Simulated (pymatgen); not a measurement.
# X-ray and neutron powder patterns of V₂O₅

V₂O₅, monoclinic, space group C2/c (No. 15); a = 12.051 Å, b = 4.724 Å, c = 5.392 Å and β = 103.6° (computed by DFT). The two patterns below are simulations from the same structure, for Cu Kα radiation (1.5418 Å) and neutrons of 2.52 Å (without magnetic scattering). The axis Q = 4π sin θ/λ doesn’t depend on the wavelength, so lines of the same planes stand at the same place.

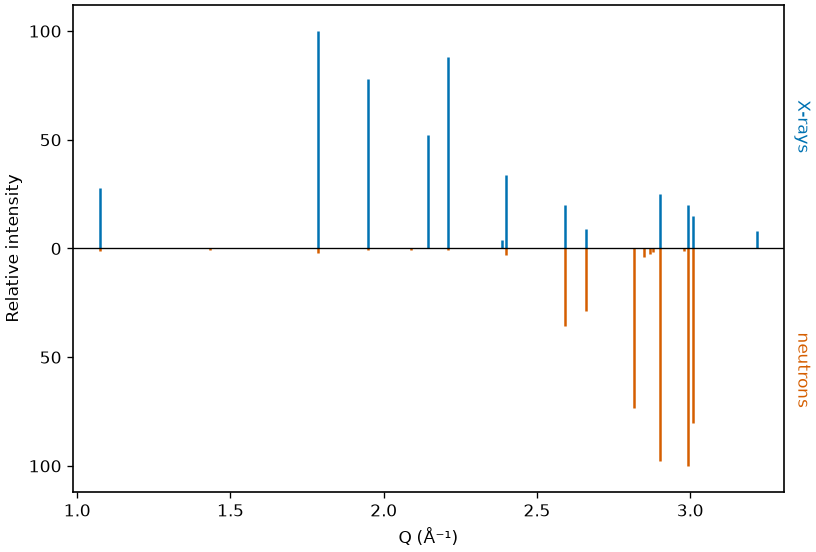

In the range that both cover, (111̄) (d = 3.518 Å) is the strongest line with X-rays and (510) (d = 2.099 Å) with neutrons. (510) goes from 20 % with X-rays to 100 % with neutrons. (111̄) goes from 100 % with X-rays to 2 % with neutrons. X-rays scatter from electrons, so V with 23 of them outweighs O with 8, and the atoms' scattering falls off towards high Q. Neutrons scatter from nuclei, without such a fall-off, and with scattering lengths that have nothing to do with the number of electrons: −0.4 fm for V and 5.8 fm for O. The negative sign of V means a phase opposite to that of the other nuclei. Both patterns are scaled to their strongest line in the range shown; lines under about 2 % are missing. The structure is taken as given: this run doesn't tell whether it is the form that the compound takes at room conditions.

Run times and hardware (pymatgen, V2O5), all on 1 thread of Arm Neoverse V2, shared host:

| run | wall time |
| --- | --- |
| X-ray powder pattern | 1.3 s |
| neutron powder pattern | 1.3 s |
